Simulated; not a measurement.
# Al_i (8-fold void) in Al2O3 (R-3c), charge +2, part 2 of 2

Aim: the structure, spin and electronic states of Al_i (8-fold void) in Al2O3 (R-3c) with charge +2. The model is a cell of 80 host atoms with 1 Al put in.

Plane-wave PAW DFT, PBEsol; relaxation and single points of a defect supercell at fixed charge in a uniform background.

So far: Starting point; Geometry, PBEsol.

**3. Single point**

Level of this step: plane-wave PAW DFT, PBEsol; single point of a charged defect supercell on the structure relaxed with PBEsol.

Defect states can disperse in a cell of this size, so the energy is taken again at a 2×2×2 shifted mesh, on the relaxed structure. This run also reports how far each state near the gap is spread, and the spin density at the nuclei.

The sampling is now a 2×2×2 shifted mesh.

Contents of qp2_M1.point/input.yaml:

```yaml
crystal:
  checkpoint: "../qp2_M1.relax.run"
  host: checkpoint
total_charge: 2
basis:
  ecutwfc: 420
  xc_grid: 2
hamiltonian:
  xc: pbesol
kpoints:
  mp_grid: { grid: [2, 2, 2], shift: [0.5, 0.5, 0.5] }
magnetization:
  spin_polarized: true
  initial_magnetization: 1
  spin_locking: { lock_magnetization: hard }
scf:
  occupations: { method: fermi_dirac, width: 0.01 }
  max_iter: 60
output:
  forces: true
  eigenvalues: true
  charged_corrections:
    epsilon: [3.3, 3.3, 3.26]
    static_epsilon: [9.72, 9.72, 11.81]
    defect_position: [0.494839, 0.495925, 0.009237]
  eigenstates: { localisation: true }
  populations: true
  efg: {}
  band_densities: [{ bands: [v1, v1] }, { bands: [c1, c1] }]
  write_density: true
  write_potential: true
  volumetric_format: npy
  elf: true
checkpoint:
  read: "../qp2_M1.relax.run"
  write: "../qp2_M1.point.run"
  compress: false
  write_wavefunctions: false
  write_every: 100000
```

Started as:

```bash
$ dft run input.yaml --threads 4 --pin off --max-ram 6594MiB --backend cpu --events-out ev --progress --plain --runs-dir out
```

Numbers of over 12 decimals in the logs are rounded to 6 here.

What it wrote:

```text
[...]
crystal.checkpoint: the structure is that of <dir>, a `relax` run, at its step 7: its result, under pbesol at a charge of 2 e; 81 atoms read, 0 with a starting moment; crystal.structure_sha256 for this input is
[...]
Crystal: 81 atoms, lattice volume = 684.980 Å³
Basis set: ecut = 420 eV, 13367 PW (Γ), exchange–correlation on 144×144×144 points (8 copies of the dense FFT grid, shifted against one another)
Bands: 274, of which v1, the nominal top of the filled ones, is band 193 counted from 1 (192 counted from 0)
Symmetry: 1 space group operations
[...]
k-points: 4 of 8 (time reversal used)
[...]
Starting moments: Σ|m| = 1 μB on 81 of 81 sites; this step starts from the density that it was given
[...]
SCF iter   8: F=-44371.626114 eV  HF=-44371.626114 eV  |F-HF|=5.09e-10  |Δ(HF+E_count)|=  3.20e-10  Δρ=2.46e-7 (↑2.46e-7 ↓2.06e-7)  dr2=1.06e-9  dr2_m=1.70e-11  M=1.000 μB ∫|m|=1.010 μB  ethr=1.96e-12  ⟨swp⟩=6.6  Hψ=9328  notcnv=0
SCF 1 converged in 8 iterations: F = -44371.626114 eV  dr2 = 1.06e-9
[...]
SCF converged after 8 iterations
Stability checked in part: among states of this total moment the steps that led to this state did not find it unstable. No probe was made; neither looks for a lower state of another moment (fixed_total_moment; see scf.lower_state_search)
Magnetization: 1.0000 μB (193.0000 up, 192.0000 down)
Absolute magnetization: 1.0102 μB (∫|ρ↑−ρ↓|, with the PAW one-centre terms)
[...]
Per-site moments (μB) at R_I (Å): [(0.00472531, 0.746264), (0.00383679, 0.755560), (0.00258348, 0.759477), [... 78 left out ...]
Free energy (F): -44371.626114 eV
[...]
Internal energy: -44371.626114 eV  (E = F + TS)
E sigma→0 (E₀):  -44371.626114 eV
Fermi energy:    14.366358 (↑ 15.037832, ↓ 10.822645) eV
[...]
--- Forces (eV/Å), atoms counted from 1 ---
  atom   1  Al     0.00350672     0.06309999     0.02070775
  atom   2  Al    -0.00205834     0.04277657    -0.04043386
  [... 7 atoms left out ...]
  atom  10  O     -0.09009910    -0.07592115    -0.02677703
  [... 1 atom left out ...]
  atom  12  Al     0.00141210     0.00124386     0.00736394
  [... 15 atoms left out ...]
  atom  28  O     -0.11139853     0.03920037     0.02792235
  [... 7 atoms left out ...]
  atom  36  O     -0.02090982     0.11583722    -0.02703204
  [... 10 atoms left out ...]
  atom  47  O      0.02064965    -0.11610030     0.02666390
  [... 11 atoms left out ...]
  atom  59  O      0.11130602    -0.03995030    -0.02694521
  [... 3 atoms left out ...]
  atom  63  Al    -0.00007905    -0.00104743    -0.00444225
  [... 11 atoms left out ...]
  atom  75  O      0.09006041     0.07615188     0.02697775
  [... 5 atoms left out ...]
  atom  81  Al    -0.00109559     0.00030939    -0.00201125
  max |Σ_I F_I| component: 1.62e-7 eV/Å
--- PAW observables at the nuclei: V_zz in 10²¹ V/m², potentials from the cell's mean, atoms counted from 1 ---
  atom   1  Al V_zz =    -1.135277   η = 0.7277   by run symmetry: allowed
            electrostatic potential = -1231.757227 V   contact ρ = 10037.632296 e/Å³   contact ρ_s (e/Å³): all electrons +0.609121, valence +0.618554
  [... 16 lines on atoms farther from the defect left out ...]
  atom  10  O  V_zz =    -3.217005   η = 0.6694   by run symmetry: allowed
[...]
atom  12  Al V_zz =    +0.026050   η = 0.0445   by run symmetry: allowed
[...]
atom  28  O  V_zz =    -3.216344   η = 0.6700   by run symmetry: allowed
[...]
atom  36  O  V_zz =    -3.215942   η = 0.6697   by run symmetry: allowed
[...]
atom  47  O  V_zz =    -3.216627   η = 0.6691   by run symmetry: allowed
[...]
atom  59  O  V_zz =    -3.216674   η = 0.6696   by run symmetry: allowed
[...]
atom  63  Al V_zz =    +0.025411   η = 0.0761   by run symmetry: allowed
[...]
atom  75  O  V_zz =    -3.215409   η = 0.6696   by run symmetry: allowed
[...]
atom  81  Al V_zz =    -0.296010   η = 0.0055   by run symmetry: allowed
[...]
F Makov-Payne    = n/a  (the rows are of the electrons' constant alone; dft place-levels tells what screens the charge)
[...]
--- Band table (eV; the first three rows and the last of 8) ---
[...]
[... further k-points left out ...]
--- Löwdin populations: 81 sites ---
  site symbol       q [e]    m [muB]
     0     Al      1.7274     0.0205
     1     Al      1.7199     0.0171
  [... 7 atoms left out ...]
     9      O      6.7425     0.0153
  [... 1 atom left out ...]
    11     Al      1.7509     0.0221
  [... 15 atoms left out ...]
    27      O      6.7425     0.0152
  [... 7 atoms left out ...]
    35      O      6.7425     0.0152
  [... 10 atoms left out ...]
    46      O      6.7425     0.0153
  [... 11 atoms left out ...]
    58      O      6.7425     0.0153
  [... 3 atoms left out ...]
    62     Al      1.7509     0.0221
  [... 11 atoms left out ...]
    74      O      6.7425     0.0152
  [... 5 atoms left out ...]
    80     Al      1.7740     0.0143
  spilling = 0.008099 (of n_electrons = 385.000000)
--- Band densities, each state counted as filled ---
  window                                       electrons  max residual (eV)  cut levels
  bands: [v1, v1]                    1.000000 + 1.000000             2.3e-4           0
  bands: [c1, c1]                    1.000000 + 1.000000             3.1e-4           0
```

Wall time 3 min (4 threads of Arm Neoverse V2, shared host); peak memory 4 GiB; 11 min of CPU time.

Under PBEsol at a 2×2×2 shifted mesh the largest force component on this structure is 0.12 eV/Å, so it isn't at rest in these settings.

States next to the filling edge at the first k-point, on the run's own zero (eigenstates.tsv). The participation number counts the atoms that a state is spread over, of 81; bands count from 0.

| spin | band | energy (eV) | occupation | participation | largest share on | share |
| --- | --- | --- | --- | --- | --- | --- |
| down | 186 | 7.493 | 1.00 | 33.4 | O5 | 0.07 |
| down | 187 | 7.493 | 1.00 | 33.4 | O29 | 0.08 |
| down | 188 | 7.555 | 1.00 | 25.2 | O76 | 0.11 |
| down | 189 | 7.555 | 1.00 | 25.2 | O38 | 0.10 |
| down | 190 | 7.690 | 1.00 | 39.4 | O55 | 0.05 |
| down | 191 | 7.690 | 1.00 | 39.4 | O49 | 0.05 |
| down | 192 | 13.947 | 0.00 | 78.3 | O10 | 0.02 |
| down | 193 | 15.411 | 0.00 | 77.6 | O10 | 0.02 |
| down | 194 | 16.164 | 0.00 | 50.6 | Al12 | 0.04 |
| down | 195 | 16.567 | 0.00 | 63.9 | Al12 | 0.03 |
| down | 196 | 16.620 | 0.00 | 51.1 | O75 | 0.05 |
| up | 187 | 7.480 | 1.00 | 33.3 | O29 | 0.08 |
| up | 188 | 7.542 | 1.00 | 25.1 | O76 | 0.11 |
| up | 189 | 7.542 | 1.00 | 25.0 | O38 | 0.10 |
| up | 190 | 7.677 | 1.00 | 39.1 | O55 | 0.05 |
| up | 191 | 7.677 | 1.00 | 39.1 | O49 | 0.05 |
| up | 192 | 13.898 | 1.00 | 78.0 | O10 | 0.02 |
| up | 193 | 15.361 | 0.00 | 77.2 | O10 | 0.02 |
| up | 194 | 16.101 | 0.00 | 50.5 | Al12 | 0.04 |
| up | 195 | 16.523 | 0.00 | 64.1 | Al12 | 0.03 |
| up | 196 | 16.573 | 0.00 | 50.5 | O75 | 0.05 |
| up | 197 | 16.573 | 0.00 | 50.5 | O59 | 0.05 |

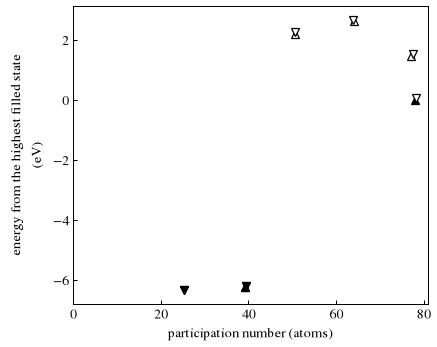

States next to the filling edge at the first k-point: energy against spread. Filled marks are occupied, open marks empty; triangles up and down are the spins.

Valence electrons by atom (Löwdin), nearest atoms first, with the excess over far atoms of the same element, which can also hold differences between inequivalent host sites (the log counts sites from 0):

| atom | distance from the centre (Å) | electrons | excess |
| --- | --- | --- | --- |
| Al81 | 0.07 | 1.774 | 0.050 |
| O10 | 1.82 | 6.743 | -0.032 |
| O47 | 1.82 | 6.743 | -0.032 |
| O28 | 1.86 | 6.743 | -0.032 |
| O59 | 1.88 | 6.743 | -0.032 |
| O36 | 1.92 | 6.743 | -0.032 |
| O75 | 1.92 | 6.743 | -0.032 |
| Al63 | 2.32 | 1.751 | 0.027 |

The atoms' spheres hold 0.46 of the 1 μB, none over 0.02 μB.

Contact couplings A = (2/3) μ0 ge μB gN μN ρs / (2S h), for each element's most abundant magnetic isotope:

| atom | isotope | distance from the centre (Å) | contact spin density (e/Å³) | A (MHz) |
| --- | --- | --- | --- | --- |
| Al81 | 27Al | 0.07 | 0.751 | 129.7 |
| Al12 | 27Al | 2.33 | 0.725 | 125.2 |
| Al63 | 27Al | 2.32 | 0.725 | 125.2 |
| Al24 | 27Al | 2.80 | 0.609 | 105.2 |
| Al1 | 27Al | 2.77 | 0.609 | 105.2 |
| Al51 | 27Al | 2.89 | 0.609 | 105.2 |
| Al44 | 27Al | 2.82 | 0.609 | 105.2 |
| Al74 | 27Al | 2.92 | 0.609 | 105.2 |
| Al31 | 27Al | 2.88 | 0.609 | 105.2 |
| O10 | 17O | 1.82 | 1.17 | -104.7 |

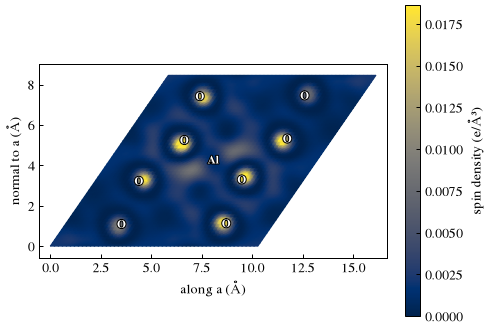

Spin density in the ac plane at fractional y = 0.496, through the centre, with atoms of O and Al within 0.45 Å of it.

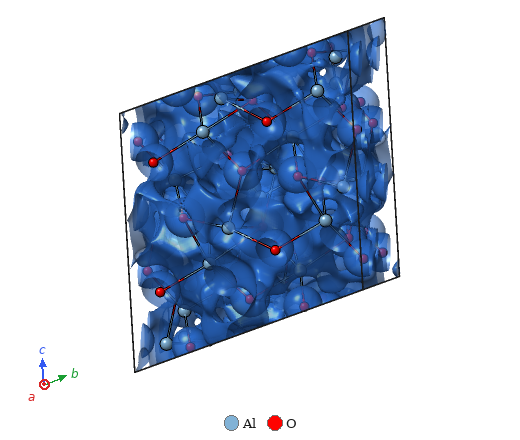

Surface of spin density = 0.0014 e/Å³, which holds about 70 % of the integral of its size. Bonds to atoms that aren't drawn are left out.

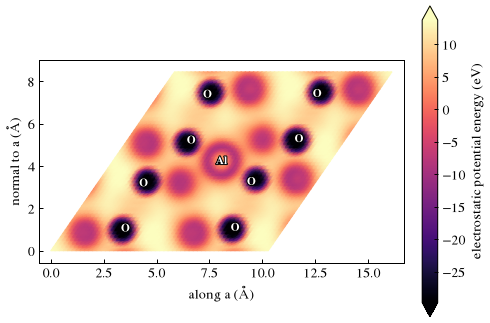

Electrostatic potential energy in the ac plane at fractional y = 0.496, through the centre, with atoms of O and Al within 0.45 Å of it. With pseudopotentials it is smooth inside the atoms' cores, unlike the true potential.

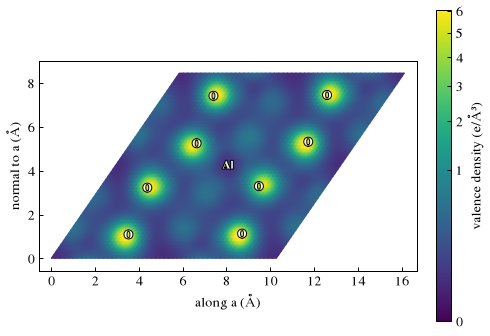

Valence density in the ac plane at fractional y = 0.496, through the centre, with atoms of O and Al within 0.45 Å of it. It is the smooth field of the valence electrons, not physical close to the nuclei. The colour scale is stretched toward low values.

**4. A variation**

The first relaxation is repeated from another random start, with a change in its input.

Contents of qp2_M1.try2/input.yaml:

```yaml
crystal:
  lattice:
    - [2.38693371, 1.37809682, 4.33826903]
    - [-2.38693371, 1.37809682, 4.33826903]
    - [0.0, -2.75619364, 4.33826903]
  atoms:
    - { symbol: Al, position: [0.64792089, 0.64792089, 0.64792089] }
    - { symbol: Al, position: [0.85207911, 0.85207911, 0.85207911] }
    - { symbol: Al, position: [0.14792089, 0.14792089, 0.14792089] }
    - { symbol: Al, position: [0.35207911, 0.35207911, 0.35207911] }
    - { symbol: O, position: [0.44414023, 0.05585977, 0.75] }
    - { symbol: O, position: [0.94414023, 0.25, 0.55585977] }
    - { symbol: O, position: [0.05585977, 0.75, 0.44414023] }
    - { symbol: O, position: [0.75, 0.44414023, 0.05585977] }
    - { symbol: O, position: [0.25, 0.55585977, 0.94414023] }
    - { symbol: O, position: [0.55585977, 0.94414023, 0.25] }
  supercell: [2, 2, 2]
  defects:
    - { interstitial: { symbol: Al, position: [0.494839, 0.495925, 0.009237] } }
total_charge: 2
basis:
  ecutwfc: 420
  xc_grid: 2
hamiltonian:
  xc: pbesol
kpoints:
  mp_grid: { grid: [1, 1, 1] }
magnetization:
  spin_polarized: true
  initial_magnetization: 1
  spin_locking: { lock_magnetization: hard }
scf:
  occupations: { method: fixed }
  max_iter: 60
output:
  forces: true
  charged_corrections:
    epsilon: [3.3, 3.3, 3.26]
    static_epsilon: [9.72, 9.72, 11.81]
    defect_position: [0.494839, 0.495925, 0.009237]
relax:
  f_tol: 0.2
  max_steps: 40
  random_displacement: { amplitude: 0.05, seed: 1918 }
```

What it wrote:

```text
[...]
Crystal: 81 atoms, lattice volume = 684.980 Å³
Basis set: ecut = 420 eV, 13367 PW (Γ), exchange–correlation on 144×144×144 points (8 copies of the dense FFT grid, shifted against one another)
Bands: 274, of which v1, the nominal top of the filled ones, is band 193 counted from 1 (192 counted from 0)
Symmetry: 1 space group operations
k-points: 1
[...]
Starting moments: Σ|m| = 1 μB on 81 of 81 sites
[...]
SCF iter   1: F=—  HF=-44395.147230 eV  |F-HF|=—  |Δ(HF+E_count)|=         —  Δρ=6.27e-2 (↑6.25e-2 ↓6.27e-2)  dr2=1.04e2  dr2_m=1.28e-1  M=1.000 μB ∫|m|=1.006 μB  β_m=0.30  ethr=3.10e-3  ⟨swp⟩=5.0  Hψ=1690  notcnv=0  defer=158
[...]
SCF iter   9: F=-44363.370213 eV  HF=-44363.370214 eV  |F-HF|=3.08e-7  |Δ(HF+E_count)|=   1.55e-6  Δρ=8.93e-6 (↑8.93e-6 ↓7.86e-6)  dr2=1.81e-6  dr2_m=2.24e-8  M=1.000 μB ∫|m|=1.048 μB  ethr=7.92e-9  ⟨swp⟩=2.5  Hψ=942  notcnv=0
SCF 1 converged in 9 iterations: F = -44363.370213 eV  dr2 = 1.81e-6
[...]
relax step   1: F+E_penalty+E_count = -44363.37021323 eV  Δ(F+E_penalty+E_count) = +0.000e0 eV  max|allowed force component| = 1.602e1 eV/Å  Δτ_max = 0.0000 Å  (9 SCF iters, dr2 threshold 1.00e-4 eV, accepted)
[...]
relax step   2: F+E_penalty+E_count = -44368.84261465 eV  Δ(F+E_penalty+E_count) = -5.472e0 eV  max|allowed force component| = 7.590e0 eV/Å  Δτ_max = 0.1912 Å  (6 SCF iters, dr2 threshold 1.00e-4 eV, accepted)
[...]
[... 1 atom left out ...]
  atom  12  Al     0.00065445     0.00168375     0.17216694
  [... 15 atoms left out ...]
  atom  28  O     -0.10385538    -0.02530676    -0.02317042
  [... 7 atoms left out ...]
  atom  36  O     -0.06668274     0.08499354     0.03136121
  [... 10 atoms left out ...]
  atom  47  O      0.06787175    -0.07774130    -0.01903665
  [... 11 atoms left out ...]
  atom  59  O      0.11452692     0.02917015     0.03391269
  [... 3 atoms left out ...]
  atom  63  Al     0.00172283    -0.00135554    -0.17177831
  [... 11 atoms left out ...]
  atom  75  O      0.02331856     0.09071016    -0.02469423
  [... 5 atoms left out ...]
  atom  81  Al    -0.00160914     0.00343951    -0.00074253
  max |Σ_I F_I| component: 2.29e-6 eV/Å
[...]
--- Band table (eV) ---
[...]
--- Relaxed structure (5 steps of the walk, 5 accepted, 0 SCFs on fresh bases) ---
  F+E_penalty+E_count = -44372.12201621 eV   max|allowed force component| = 1.722e-1 eV/Å
  atoms:
    - { symbol: Al, position: [0.317983, 0.318471, 0.331897] }
    - { symbol: Al, position: [0.424419, 0.427604, 0.427663] }
[...]
- { symbol: O, position: [0.296235, 0.464628, 0.114196] }
    [... 1 atom left out ...]
    - { symbol: Al, position: [0.410286, 0.410765, 0.909866] }
[...]
- { symbol: O, position: [0.385155, 0.704110, 0.034963] }
[...]
- { symbol: O, position: [0.464202, 0.615137, 0.795625] }
[...]
- { symbol: O, position: [0.535622, 0.385466, 0.203137] }
    [... 11 atoms left out ...]
    - { symbol: O, position: [0.614688, 0.296544, 0.963726] }
    [... 3 atoms left out ...]
    - { symbol: Al, position: [0.589458, 0.589945, 0.088956] }
    [... 11 atoms left out ...]
    - { symbol: O, position: [0.703865, 0.535918, 0.884443] }
    [... 5 atoms left out ...]
    - { symbol: Al, position: [0.499992, 0.500275, -0.000642] }
[key lines of the parts left out:]
SCF converged after 4 iterations
Magnetization: 1.0000 μB (193.0000 up, 192.0000 down)
Free energy (F): -44372.122016 eV
Fermi energy:    13.605180 (↑ 13.605180, ↓ 7.768783) eV
```

Run time: 46 s. Hardware: 4 threads; peak memory 1.4 GiB.

The run converged with other settings, drawn as a test and not checked for convergence; the results below rest on the first set.

What was changed: loose forces.

Its energy stands 0.005 eV above that of the sound run.

From the caveats of place-levels on the PBEsol run of this state at a 2×2×2 shifted mesh, each cut to its opening words:

- charge +2 (1 μB): how wide its charge is, is not read beside other atoms or cores, and a band state would take no correction
- charge +2 (1 μB): its displacements don't fall off away from the defect: farther atoms stand 0.03 Å off the host's places
- charge +2 (1 μB): its moments are held at its close (magnetization.spin_locking), by a field of 0.419 eV a Bohr magneton, and its energy and levels are of the state that this [...]

**5. Summary of results**

* charge: +2
* total moment: 1.00 μB, locked in the input
* energy gained in the first finished relaxation of this state as set up: 8.65 eV, from the start as set up
* largest displacement from the places given at the start: 0.40 Å
* neighbours of Al81: O 1.87, O 1.87, O 1.87, O 1.87, O 1.87, O 1.87 Å
* states at the filling edge: highest filled above lowest empty

What this shows: At charge +2 the cell relaxes by 8.65 eV from its start (a figure that depends in part on that start) in its first finished relaxation; after the last one (PBEsol) atoms stand up to 0.40 Å from the places given at the start. place-levels (PBEsol) holds charge +2 at 1 μB, and puts (+3/+2) at 5.85 eV (no change of the lowest state) and (+2/+1) at 6.04 eV (with band filling) (no change of the lowest state) above the valence top, with a gap of 6.03 eV. The energy fell by 8.653 eV from the randomly displaced start; against the sites as typed, Al12 ends farthest off, by 0.40 Å, once the mean shift is taken out. Under PBEsol at a 2×2×2 shifted mesh, the highest filled level lies above the lowest empty one, over k-points or spin channels, under a smearing of 0.01 eV. Under PBEsol the spin or a carrier reads as spread out; as far as it is, those hyperfine couplings shrink as the cell grows and aren't those of a centre alone. Limits: PBEsol makes the gap too small and tends to spread out bound carriers; force components of up to 0.12 eV/Å remain in a run at the final settings.

[Logs are printed without paths, hosts, clocks, repeated set-up lines and the standing remarks that a program may print on its own settings, such as how far it seeks lower states.]

[Hosts, paths, dates, database ids (printed as entryN), source tags and the programs' standing remarks are cut or masked in the printed files.]

[A defect's name tells the site on which it was built; relaxed atoms can leave that site.]

[For some hosts the program warned that the k-mesh of the response run may be too coarse for force constants and the static dielectric constant; such warnings are not shown here.]
